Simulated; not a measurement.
# C₂H₄F₂Si: one molecule under many settings, part 2 of 2

Gaussian basis; the settings change from run to run.

## Step 9: PBEsol/6-31G

Set apart from the defaults: atoms shaken by 0.15 Å.

Contents of in.yaml:

```yaml
crystal:
  periodic: [false, false, false]
  atoms:
    - {symbol: F, position_ang: [-0.084785, -0.835879, 1.897920]}
    - {symbol: C, position_ang: [0.173633, 0.206362, 0.767896]}
    - {symbol: C, position_ang: [1.073139, 0.030238, -0.589667]}
    - {symbol: Si, position_ang: [-0.591834, 0.119088, -0.446263]}
    - {symbol: F, position_ang: [-1.404485, 1.220754, -1.320137]}
    - {symbol: H, position_ang: [0.155144, 1.105393, 1.242643]}
    - {symbol: H, position_ang: [1.782477, 0.580921, -0.548464]}
    - {symbol: H, position_ang: [1.286798, -1.183045, -0.249839]}
    - {symbol: H, position_ang: [-1.883182, -1.183936, -0.930850]}
basis:
  gaussian: {orbitals: 6-31G}
hamiltonian: {xc: {name: PBEsol}}
output: {forces: true}
```

Launch:

```bash
> dft run in.yaml --threads 2 --pin off --events-out ev --progress --plain --max-ram 4352MiB
```

The log of the run:

```text
Functional definition: PBEsol
  name "PBEsol"
  cite "Perdew et al., Phys. Rev. Lett. 100, 136406 (2008) doi:10.1103/PhysRevLett.100.136406"
  cite "Perdew, Burke & Ernzerhof, Phys. Rev. Lett. 77, 3865 (1996) doi:10.1103/PhysRevLett.77.3865"
  parent pbesol
  exchange = pbesol_x
  correlation = pbesol_c
672 factors; integrals over basis functions are off by at most 2.2e-4 eV
mean field evaluation 1: about -15379.6931 eV, gradient 5.8e1 eV
mean field evaluation 2: about -15365.6483 eV, gradient 9.2e1 eV
mean field evaluation 4: about -15387.5661 eV, gradient 7.9e0 eV
mean field evaluation 8: about -15387.6604 eV, gradient 7.4e-1 eV
mean field evaluation 16: about -15387.6619 eV, gradient 3.8e-5 eV
mean field -15387.66186228 eV, -565.4861433071 hartree, gradient 4.9e-5 eV, S^2 0.000000; 0 other end points of the search recorded, 0 dependent functions left out
the calculation of the forces begins
reference -15387.66189338 eV, -565.4861444498 hartree; 24, 24 occupied and 33, 33 virtual orbitals, 672 factors
Total energy: -15387.66189338 eV, -565.4861444498 hartree
Atom 0 at    -0.084785    -0.835879     1.897920 Å, force     1.205441     1.373940    -1.809223 eV/Å
Atom 1 at     0.173633     0.206362     0.767896 Å, force     9.441040    -1.320642    18.327209 eV/Å
Atom 2 at     1.073139     0.030238    -0.589667 Å, force    -4.647098   -11.356405     3.425297 eV/Å
Atom 3 at    -0.591834     0.119088    -0.446263 Å, force   -18.335608    -5.596366   -19.975309 eV/Å
Atom 4 at    -1.404485     1.220754    -1.320137 Å, force    -1.092690     2.580474    -0.816578 eV/Å
Atom 5 at     0.155144     1.105393     1.242643 Å, force     1.062466     3.007594     1.978445 eV/Å
Atom 6 at     1.782477     0.580921    -0.548464 Å, force     9.866482     7.178375    -0.206626 eV/Å
Atom 7 at     1.286798    -1.183045    -0.249839 Å, force     0.214731     2.711511    -1.901204 eV/Å
Atom 8 at    -1.883182    -1.183936    -0.930850 Å, force     2.285234     1.421519     0.977989 eV/Å
Dipole moment:     0.454005     0.156966     0.131307 e Å
```

Wall time 1.2 s (2 threads of Arm Neoverse V1, shared host).

Largest force 27.686 eV/Å, dipole 2.39 D.

## Step 10: PBE/def2-SVPD

Options: multiplicity 3, finite nuclei, high accuracy.

Contents of in.yaml:

```yaml
crystal:
  periodic: [false, false, false]
  atoms:
    - {symbol: F, position_ang: [0.013453, -0.639234, 1.981705]}
    - {symbol: C, position_ang: [0.039515, 0.225004, 0.917746]}
    - {symbol: C, position_ang: [0.904922, -0.195364, -0.293774]}
    - {symbol: Si, position_ang: [-0.879067, 0.010090, -0.659974]}
    - {symbol: F, position_ang: [-1.447960, 1.287962, -1.421180]}
    - {symbol: H, position_ang: [0.238591, 1.241747, 1.253693]}
    - {symbol: H, position_ang: [1.737861, 0.445802, -0.562794]}
    - {symbol: H, position_ang: [1.182462, -1.249298, -0.270163]}
    - {symbol: H, position_ang: [-1.701175, -1.172908, -0.962559]}
basis:
  gaussian: {orbitals: def2-SVPD, nuclear_model: gaussian}
magnetization: {spin_polarized: true, initial_magnetization: 2}
hamiltonian: {xc: {name: PBE}}
accuracy: high
output: {forces: true}
```

Launched as before.

The log of the run:

```text
Functional definition: PBE
  name "PBE"
  cite "Perdew, Burke & Ernzerhof, Phys. Rev. Lett. 77, 3865 (1996) doi:10.1103/PhysRevLett.77.3865"
  parent pbe
  parameter kappa = 0.804
  parameter beta = 0.06672455060314922
  exchange = pbe_x(kappa = kappa, mu = beta*pi^2/3)
  correlation = pbe_c(beta = beta)
2820 factors; integrals over basis functions are off by at most 3.8e-9 eV
mean field evaluation 1: about -15417.4689 eV, gradient 4.2e1 eV
mean field evaluation 2: about -15392.2852 eV, gradient 7.8e1 eV
mean field evaluation 4: about -15425.5253 eV, gradient 8.2e0 eV
mean field evaluation 8: about -15425.8270 eV, gradient 1.8e-1 eV
mean field evaluation 16: about -15425.8275 eV, gradient 5.5e-4 eV
mean field evaluation 32: about -15424.4855 eV, gradient 6.6e0 eV
mean field -15425.82753790 eV, -566.8887060165 hartree, gradient 4.3e-8 eV, S^2 2.002964; 6 other end points of the search recorded, 0 dependent functions left out
the calculation of the forces begins
reference -15425.82754262 eV, -566.8887061899 hartree; 25, 23 occupied and 117, 119 virtual orbitals, 2820 factors
Total energy: -15425.82754262 eV, -566.8887061899 hartree
Atom 0 at     0.013453    -0.639234     1.981705 Å, force    -0.311325    -0.777396     1.260942 eV/Å
Atom 1 at     0.039515     0.225004     0.917746 Å, force     3.592630    -0.687412    -1.108982 eV/Å
Atom 2 at     0.904922    -0.195364    -0.293774 Å, force    -0.988897    -0.534277     2.303224 eV/Å
Atom 3 at    -0.879067     0.010090    -0.659974 Å, force    -1.309463    -1.407761    -0.978938 eV/Å
Atom 4 at    -1.447960     1.287962    -1.421180 Å, force    -1.095873     2.145990    -1.861817 eV/Å
Atom 5 at     0.238591     1.241747     1.253693 Å, force    -0.543141     0.858080     0.816836 eV/Å
Atom 6 at     1.737861     0.445802    -0.562794 Å, force     0.508197     1.153663    -0.654335 eV/Å
Atom 7 at     1.182462    -1.249298    -0.270163 Å, force     0.438062    -0.684906     0.102066 eV/Å
Atom 8 at    -1.701175    -1.172908    -0.962559 Å, force    -0.290189    -0.065980     0.121003 eV/Å
Dipole moment:     0.320162    -0.097549    -0.003911 e Å
```

Run time: 20 s. Hardware: 2 threads of Arm Neoverse V1, shared host; peak memory 0.65 GiB.

Largest force 3.822 eV/Å, dipole 1.61 D, ⟨S²⟩ 2.003.

## Step 11: All runs side by side

```csv
level,charge,multiplicity,geometry,functions,energy (eV),time
CAM-B3LYP/6-31G*,0,1,relaxed,87,-15447.380,2.3 s
revPBE/cc-pVTZ-DK,0,1,relaxed,210,-15472.335,2.8 s
PBE/cc-pVTZ,-1,2,shaken,210,-15437.335,13 s
PBE0-DH/cc-pVDZ,0,1,shaken,94,-15437.544,3.1 s
SVWN5/aug-cc-pVDZ,0,1,relaxed,155,-15365.442,7.5 s
LC-wPBE/aug-cc-pVDZ,0,1,relaxed,155,-15444.441,16 s
PBE/def2-mTZVPP,-1,2,relaxed,133,-15440.003,8 s
PBEsol/6-31G,0,1,shaken,57,-15387.662,1.2 s
PBE/def2-SVPD,0,3,relaxed,142,-15425.828,20 s
```

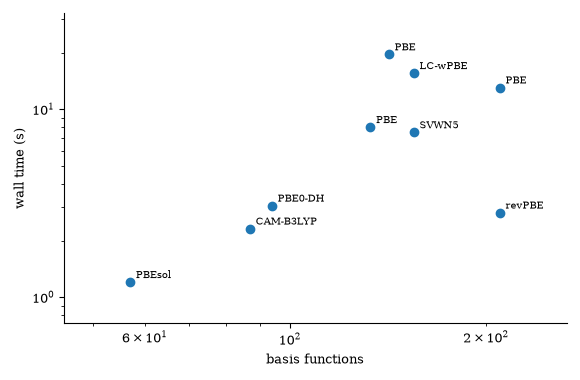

Wall time against the number of basis functions (shared host).

## Step 12: Outcome

What follows sums up all 2 parts.

```
                                         quantity                value
                                             runs                    9
                                         quickest  PBEsol/6-31G, 1.2 s
                                          slowest  PBE/def2-SVPD, 20 s
spread of total energies, same state and geometry             106.9 eV
                  dipole, same state and geometry       1.01 to 1.20 D
```

Run time spans a factor of 16, from PBEsol/6-31G to PBE/def2-SVPD. The jobs differ in tasks and options as well as level. Total energies at one charge and spin differ by 107 eV between levels, so only differences within one level mean anything. Some of these runs are scalar-relativistic and others not, which shifts the totals of all-electron atoms past neon by eV; core potentials, where a basis has them, take the core out of the total altogether. At the PBE0-D4/def2-TZVP geometry and in the same state, runs without warnings or point charges leave forces up to 1.67 eV/Å (LC-wPBE/aug-cc-pVDZ), against 27.7 eV/Å where the atoms were moved.
